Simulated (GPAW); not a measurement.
## Anisotropy of ZnCr2S4 (Kalininite)

Wanted: anisotropy for ZnCr2S4 (Kalininite), with the cost of each step.

Calculated with GPAW 26.7.0; PBE with U = 3.5 eV on Cr d; plane waves with GPAW's PAW setups, scalar-relativistic.

## 1. Starting point

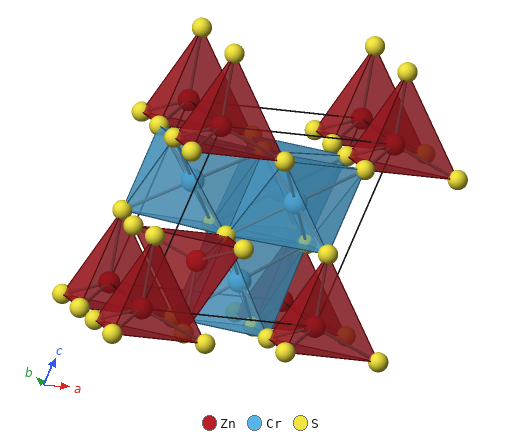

The cell as given, from a free direction (zinc red, chromium blue, sulfur yellow). Some periodic images of atoms are drawn too.

## 2. The magnetic state

All later steps read the density of this run. A Hubbard term is added for the open shell, at a value in common use.

order1.py

```python
import json
import numpy as np
from ase import Atoms
from ase.parallel import paropen, parprint
from gpaw import GPAW

atoms = Atoms(['Zn', 'Zn', 'Cr', 'Cr', 'Cr', 'Cr', 'S', 'S', 'S', 'S', 'S', 'S', 'S', 'S'],
    cell=[[0.0, 4.993, 4.993],
         [4.993, 0.0, 4.993],
         [4.993, 4.993, 0.0]],
    scaled_positions=[[0.0, 0.0, 0.0],
         [0.25, 0.25, 0.25],
         [0.625, 0.625, 0.625],
         [0.125, 0.625, 0.625],
         [0.625, 0.625, 0.125],
         [0.625, 0.125, 0.625],
         [0.3842, 0.3842, 0.3842],
         [0.4026, 0.8658, 0.8658],
         [0.3842, 0.3842, 0.8474],
         [0.8658, 0.4026, 0.8658],
         [0.8474, 0.3842, 0.3842],
         [0.8658, 0.8658, 0.8658],
         [0.3842, 0.8474, 0.3842],
         [0.8658, 0.8658, 0.4026]],
    pbc=True,
    magmoms=[0.0, 0.0, 3.0, 3.0, 3.0, 3.0, 0.0, 0.0, 0.0, 0.0, 0.0, 0.0, 0.0, 0.0])
atoms.calc = GPAW(mode={'name': 'pw', 'ecut': 550},
    xc='PBE',
    kpts={'size': (4, 4, 4), 'gamma': True},
    occupations={'name': 'fermi-dirac', 'width': 0.1},
    convergence={'density': 1e-05, 'energy': 1e-05},
    maxiter=200,
    setups={'Cr': ':d,3.5'},
    symmetry={'tolerance': 1e-4},
    txt='order1.txt')
e = atoms.get_potential_energy(force_consistent=True)
res = {'free_energy': e, 'energy_sigma0': atoms.get_potential_energy(), 'fermi_energy': atoms.calc.get_fermi_level()}
res['moments'] = atoms.get_magnetic_moments().tolist()
res['total'] = atoms.get_magnetic_moment()
parprint('site moments (muB):', np.round(res['moments'], 3))
parprint(f"total moment: {res['total']:.3f} muB")
parprint(f'free energy: {e:.6f} eV')
atoms.calc.write('order1.gpw')
with paropen('results.json', 'w') as f:
    json.dump(res, f)
```

Launch:

```bash
OMP_NUM_THREADS=1 mpirun -n 4 gpaw python order1.py > order1.log
```

The program printed:

```text
site moments (muB): [ 0.01   0.01   3.029  3.029  3.029  3.029 -0.103 -0.103 -0.103 -0.103
 -0.103 -0.103 -0.103 -0.103]
total moment: 12.000 muB
free energy: -78.942431 eV

--- order1.txt ---
Input parameters:
  mode=PW(ecut=550),
  convergence={'density': 1e-05, 'energy': 1e-05},
  kpts=MonkhorstPack(size=(4, 4, 4), gamma=True),
  maxiter=200,
  occupations=Occupations(name='fermi-dirac', width=0.1),
  setups={'Cr': ':d,3.5'},
  symmetry=Symmetry(tolerance=0.0001),
  xc=XC(name='PBE')

Diagonalizing LCAO Hamiltonian
Converting LCAO to pw mode

                                  S
                           S

                            S
                          Cr    S
                    S
                   Cr    S
                          S
                    Cr
                   S     Cr

               Zn

       Zn

Atoms  # Å, Bohr magnetons
|    | symbol |        x |        y |        z |    initial magnetic moments |
|----|--------|----------|----------|----------|-----------------------------|
|  0 |     Zn | 0.000000 | 0.000000 | 0.000000 | ( 0.0000,  0.0000,  0.0000) |
|  1 |     Zn | 2.496500 | 2.496500 | 2.496500 | ( 0.0000,  0.0000,  0.0000) |
|  2 |     Cr | 6.241250 | 6.241250 | 6.241250 | ( 0.0000,  0.0000,  3.0000) |
|  3 |     Cr | 6.241250 | 3.744750 | 3.744750 | ( 0.0000,  0.0000,  3.0000) |
|  4 |     Cr | 3.744750 | 3.744750 | 6.241250 | ( 0.0000,  0.0000,  3.0000) |
|  5 |     Cr | 3.744750 | 6.241250 | 3.744750 | ( 0.0000,  0.0000,  3.0000) |
|  6 |      S | 3.836621 | 3.836621 | 3.836621 | ( 0.0000,  0.0000,  0.0000) |
|  7 |      S | 8.645879 | 6.333121 | 6.333121 | ( 0.0000,  0.0000,  0.0000) |
|  8 |      S | 6.149379 | 6.149379 | 3.836621 | ( 0.0000,  0.0000,  0.0000) |
|  9 |      S | 6.333121 | 8.645879 | 6.333121 | ( 0.0000,  0.0000,  0.0000) |
| 10 |      S | 3.836621 | 6.149379 | 6.149379 | ( 0.0000,  0.0000,  0.0000) |
| 11 |      S | 8.645879 | 8.645879 | 8.645879 | ( 0.0000,  0.0000,  0.0000) |
| 12 |      S | 6.149379 | 3.836621 | 6.149379 | ( 0.0000,  0.0000,  0.0000) |
| 13 |      S | 6.333121 | 6.333121 | 8.645879 | ( 0.0000,  0.0000,  0.0000) |

Unit cell  # Å
| periodic |        x |        y |        z |  lengths |    angles |
|----------|----------|----------|----------|----------|-----------|
|      yes | 0.000000 | 4.993000 | 4.993000 | 7.061168 | 60.000000 |
|      yes | 4.993000 | 0.000000 | 4.993000 | 7.061168 | 60.000000 |
|      yes | 4.993000 | 4.993000 | 0.000000 | 7.061168 | 60.000000 |

Number of symmetries: 24

BZ-sampling:
  Number of BZ points: 64
  Number of IBZ points: 8

  Monkhorst-Pack size: [4, 4, 4]
  Monkhorst-Pack shift: [0.125, 0.125, 0.125]

Plane wave coefficients: 7391
Cutoff: 550.0 eV

Spin-components: 2 (collinear spins)
Bands:           69
Projectors:      76
Spin-degeneracy: 1
Datatype:        complex128

Parallelization:
  kpt:    4
  domain: 1
  band:   1

Density:
  Valence electrons: 96.0
  Components: 2
  Grid points: [40 40 40]
  Charge: 0.0  # |e|

Potential:
  Grid points: [40 40 40]

[... setups left out ...]
Reference energy: -298913.122285  # eV

eigensolver:
  PPCG
  Converge bands: occupied
  niter=2

density mixing:
  MSR1-Mixer
  Pratt-step length: 0.05
  Maximum mixing coefficient: 0.75
  Old densities: 10
  SVD Regularization: 0.005
  Good broyden scale: 1.0
  Trust region scale: 1.0
  Backstep threshold: 4.0
  History deletion threshold: 6.0
  Fourier metric: weight=20.0, sigma=0.015

occupation numbers:
  Fermi-Dirac:
    width: 0.1000  # eV

poisson solver:
  ecut: 4400.0  # eV

xc functional:
  name: PBE with 2 nearest neighbor stencil

convergence criteria:
- Maximum integral of absolute [dens]ity change: 1e-05 electrons / valence electron
- Maximum [total energy] change in last 3 cyles: 1e-05 eV / valence electron
- Maximum integral of absolute [eigenst]ate change: 4e-08 eV^2 / valence electron
maximum number of iterations: 200

SCF iterations
|iter     |      energy | eigst |  dens |  magmom |
|---------|-------------|-------|-------|---------|
|iter:   1|       0s |  -76.106051 | +0.68 |       | +11.9342|
|iter:   2|       6s |  -75.165952 | -0.23 | -0.77 | +11.9432|
|iter:   3|      12s |  -76.353796 | -0.45 | -0.82 | +11.9207|
|iter:   4|      17s |  -78.278850 | -0.54 | -1.10 | +11.9588|
|iter:   5|      23s |  -78.886268 | -1.41 | -1.45 | +11.9852|
|iter:   6|      28s |  -78.927066 | -2.31 | -2.15 | +11.9972|
|iter:   7|      34s |  -78.934020 | -2.89 | -2.49 | +11.9999|
|iter:   8|      39s |  -78.939657 | -2.99 | -2.56 | +12.0017|
|iter:   9|      45s |  -78.941016 | -3.34 | -2.87 | +12.0004|
|iter:  10|      50s |  -78.941967 | -3.43 | -3.00 | +11.9998|
|iter:  11|      56s |  -78.942022 | -4.04 | -3.65 | +11.9996|
|iter:  12|      61s |  -78.942039c| -4.43 | -4.15 | +11.9998|
|iter:  13|      66s |  -78.942045c| -4.78 | -4.34 | +11.9998|
|iter:  14|      72s |  -78.942048c| -5.02 | -4.80 | +11.9998|
|iter:  15|      77s |  -78.942050c| -5.32 | -5.23c| +11.9998|
|iter:  16|      83s |  -78.942050c| -5.53 | -5.54c| +11.9998|
|iter:  17|      88s |  -78.942051c| -5.80 | -5.63c| +11.9998|
|iter:  18|      94s |  -78.942051c| -6.01 | -5.74c| +11.9998|
|iter:  19|      99s |  -78.942051c| -6.25 | -6.13c| +11.9998|
|iter:  20|     105s |  -78.942051c| -6.48 | -6.17c| +11.9998|
|iter:  21|     110s |  -78.942051c| -6.70 | -6.14c| +11.9998|
|iter:  22|     115s |  -78.942051c| -6.87 | -6.40c| +11.9998|
|iter:  23|     120s |  -78.942051c| -7.02 | -6.36c| +11.9998|
|iter:  24|     125s |  -78.942051c| -7.20 | -6.50c| +11.9998|
|iter:  25|     129s |  -78.942051c| -7.34 | -6.65c| +11.9998|
|iter:  26|     133s |  -78.942051c| -7.53c| -6.95c| +11.9998|

Converged in 26 steps
Energy contributions relative to reference atoms: (reference = -298913.122285)

Energy contributions:
  Kinetic:          62.649045
  Coulomb:         -71.141883
  Zero:              0.874514
  External:          0.000000
  Xc:              -71.323346
  Entropy:          -0.000761
  Spinorbit:         0.000000
  ----------------------------
  Free energy:     -78.942431
  Extrapolated:    -78.942051

dipole moment: (-4.543526, -4.543526, -4.543526)  # |e|*Ang

Total magnetic moment: (0.000000, 0.000000, 11.999795)

Local magnetic moments
|        x |        y |         z |
|----------|----------|-----------|
| 0.000000 | 0.000000 |  0.010172 |  # Zn   0
| 0.000000 | 0.000000 |  0.010172 |  # Zn   1
| 0.000000 | 0.000000 |  3.028507 |  # Cr   2
| 0.000000 | 0.000000 |  3.028507 |  # Cr   3
| 0.000000 | 0.000000 |  3.028507 |  # Cr   4
| 0.000000 | 0.000000 |  3.028507 |  # Cr   5
| 0.000000 | 0.000000 | -0.102626 |  # S    6
| 0.000000 | 0.000000 | -0.102626 |  # S    7
| 0.000000 | 0.000000 | -0.102626 |  # S    8
| 0.000000 | 0.000000 | -0.102626 |  # S    9
| 0.000000 | 0.000000 | -0.102626 |  # S   10
| 0.000000 | 0.000000 | -0.102626 |  # S   11
| 0.000000 | 0.000000 | -0.102626 |  # S   12
| 0.000000 | 0.000000 | -0.102626 |  # S   13

Fermi level: 6.299
Eigenvalues  # (at kpt = [0.000, 0.000, 0.000])
| band index |      eig [eV] | occ [0-1] |      eig [eV] | occ [0-1] |
|------------|---------------|-----------|---------------|-----------|
|          0 |        -8.073 |     1.000 |        -8.111 |     1.000 |
|        ... |               |           |               |           |
|         40 |         3.203 |     1.000 |         5.571 |     0.999 |
|         41 |         3.203 |     1.000 |         5.571 |     0.999 |
|         42 |         3.352 |     1.000 |         6.754 |     0.010 |
|         43 |         3.352 |     1.000 |         7.823 |     0.000 |
|         44 |         3.352 |     1.000 |         7.823 |     0.000 |
|         45 |         3.707 |     1.000 |         8.761 |     0.000 |
|         46 |         3.707 |     1.000 |         8.910 |     0.000 |
|         47 |         3.707 |     1.000 |         8.910 |     0.000 |
|         48 |         4.135 |     1.000 |         8.910 |     0.000 |
|         49 |         4.135 |     1.000 |         9.829 |     0.000 |
|         50 |         4.135 |     1.000 |         9.829 |     0.000 |
|         51 |         5.702 |     0.997 |         9.829 |     0.000 |
|         52 |         5.702 |     0.997 |         9.848 |     0.000 |
|         53 |         5.702 |     0.997 |         9.848 |     0.000 |
|         54 |         8.330 |     0.000 |         9.848 |     0.000 |
|         55 |         8.330 |     0.000 |        10.248 |     0.000 |
|        ... |               |           |               |           |
|         68 |        11.281 |     0.000 |        11.458 |     0.000 |

Gap: 1.052 eV
Transition (v -> c):
  (s=0, k=0, n=53, [0.00, 0.00, 0.00]) -> (s=1, k=0, n=42, [0.00, 0.00, 0.00])
No difference between direct/indirect transitions
```

Run time: 2.4 min. Hardware: 4 MPI ranks of Arm Neoverse V1, shared host; peak memory 1.6 GiB.

Spin moment in the augmentation sphere by atom:

```
atom  spin moment in the augmentation sphere (μB)
 Zn1                                         0.01
 Zn2                                         0.01
 Cr3                                         3.03
 Cr4                                         3.03
 Cr5                                         3.03
 Cr6                                         3.03
  S7                                        -0.10
  S8                                        -0.10
  S9                                        -0.10
 S10                                        -0.10
 S11                                        -0.10
 S12                                        -0.10
 S13                                        -0.10
 S14                                        -0.10
```

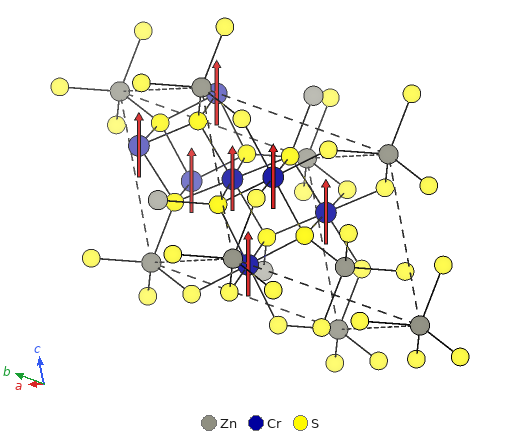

Spin moment in the augmentation sphere as arrows, the longest 3.03 μB. Up and down stand for the sign. Arrows give size and sign along the axis of quantisation, drawn up and down the page. Some periodic images of atoms are drawn too.

This step gave:

- magnetization: 12.00 μB
- final state: ferromagnetic

After 26 cycles the largest moment stands at 3.03 μB.

## 3. More states at fixed density

The steps that follow sum over empty states, which the ground-state run does not converge; 110 states a spin are converged here at the frozen density and written with their wave functions.

It starts from the saved density of the lowest of the states tried.

nscf.py

```python
from gpaw import GPAW

calc = GPAW('order1.gpw').fixed_density(
    kpts={'size': (4, 4, 4), 'gamma': True},
    nbands=114,
    convergence={'bands': 110, 'eigenstates': 1e-9},
    eigensolver='ppcg',
    parallel={'domain': 1},
    txt='nscf.txt')
calc.write('nscf.gpw', mode='all')
```

Launch:

```bash
OMP_NUM_THREADS=1 mpirun -n 4 gpaw python nscf.py > nscf.log
```

The program printed:

```text
Input parameters:
  mode=PW(ecut=550),
  convergence={'bands': 110, 'eigenstates': 1e-09},
  eigensolver=PPCG(niter=2, min_niter=1, max_buffer_mem=209715200, blocksize=None, rr_modulo=5, include_cg=True, promote_inner_dtype=False, tolerances=None),
  gpts=array([40, 40, 40]),
  kpts=MonkhorstPack(size=(4, 4, 4), gamma=True),
  maxiter=200,
  nbands=114,
  occupations=Occupations(name='fermi-dirac', width=0.1),
  parallel={'domain': 1},
  setups={'Cr': ':d,3.5'},
  symmetry=Symmetry(tolerance=0.0001),
  xc=XC(name='PBE')
```

Wall time 14 min (4 MPI ranks); peak memory 1.9 GiB; 58 min of CPU time.

## 4. Energy against the direction of the moments

Spin–orbit coupling is added in the basis of the saved states for each direction of the moments. The change in the band energy is the anisotropy energy, with no new self-consistent run.

anisotropy.py

```python
import json
import numpy as np
from ase.parallel import paropen, parprint
from gpaw import GPAW
from gpaw.spinorbit import soc_eigenstates

calc = GPAW('nscf.gpw')
angles = [[0.0, -180.0], [54.7356, 45.0], [90.0, 45.0]]  # theta, phi in degrees
res = {'rows': []}
for scale in [1.0]:
    e0 = None
    for theta, phi in angles:
        soc = soc_eigenstates(calc, n2=110, scale=scale, theta=theta, phi=phi)
        e = soc.calculate_band_energy()
        e0 = e if e0 is None else e0
        orbital = soc.get_orbital_magnetic_moments()
        res['rows'].append([scale, theta, phi, 1000 * (e - e0), orbital.tolist()])
        parprint(f'scale {scale} theta {theta:6.1f} phi {phi:6.1f}  dE = {1000 * (e - e0):9.4f} meV  |L| =', np.round(np.linalg.norm(orbital, axis=1), 4))
with paropen('results.json', 'w') as f:
    json.dump(res, f)
```

Launch:

```bash
OMP_NUM_THREADS=1 mpirun -n 4 gpaw python anisotropy.py > anisotropy.log
```

The program printed:

```text
scale 1.0 theta    0.0 phi -180.0  dE =    0.0000 meV  |L| = [0.0004 0.0004 0.0021 0.0021 0.0021 0.0021 0.0004 0.0004 0.0004 0.0004
 0.0004 0.0004 0.0004 0.0004]
scale 1.0 theta   54.7 phi   45.0  dE =    0.0000 meV  |L| = [0.0004 0.0004 0.0034 0.0013 0.0013 0.0013 0.0002 0.0004 0.0004 0.0004
 0.0004 0.0002 0.0004 0.0004]
scale 1.0 theta   90.0 phi   45.0  dE =    0.0000 meV  |L| = [0.0004 0.0004 0.0028 0.0007 0.0028 0.0007 0.0003 0.0004 0.0003 0.0004
 0.0004 0.0003 0.0004 0.0003]
```

Run time: 11 s. Hardware: 4 MPI ranks; peak memory 1.4 GiB; 42 s of CPU time.

Directions, in the order of the table (indices of the conventional cell): [001]; [111]; [110].

Theta from the Cartesian z axis, phi from x; spin up lies along the direction. Anisotropy, by row:

```
spin-orbit scale  theta (degrees)  phi (degrees)  band energy less the first direction's (meV a cell)  orbital moment of atom 3 along the direction (μB)  sum of orbital moments along the direction (μB a cell)
               1                0           -180                                                    0                                          -0.001633                                               -0.004498
               1            54.74             45                                                    0                                          -0.003399                                               -0.004498
               1               90             45                                                    0                                          -0.002515                                               -0.004497
```

## 5. Summary of results

- state: ferromagnetic
- largest site moment: 3.03 μB
- spread of the directions' energies: 0 meV a cell

About the ferromagnetic state the directions differ by 0 meV a cell. So small a difference was not tested against the mesh, and no easy axis is named.

[Logs and program files are shortened in this print: banners, set-up blocks, solver, clock and traceback lines can be left out without a mark of their own.]

[Logs are printed without paths, hosts, clocks, repeated set-up lines and the standing remarks that a program may print on its own settings, such as how far it seeks lower states.]

[Hosts, paths, dates, database ids (printed as entryN), source tags and the programs' standing remarks are cut or masked in the printed files.]

[Where a cell is said to come from a database of computed structures, the database is the Materials Project.]
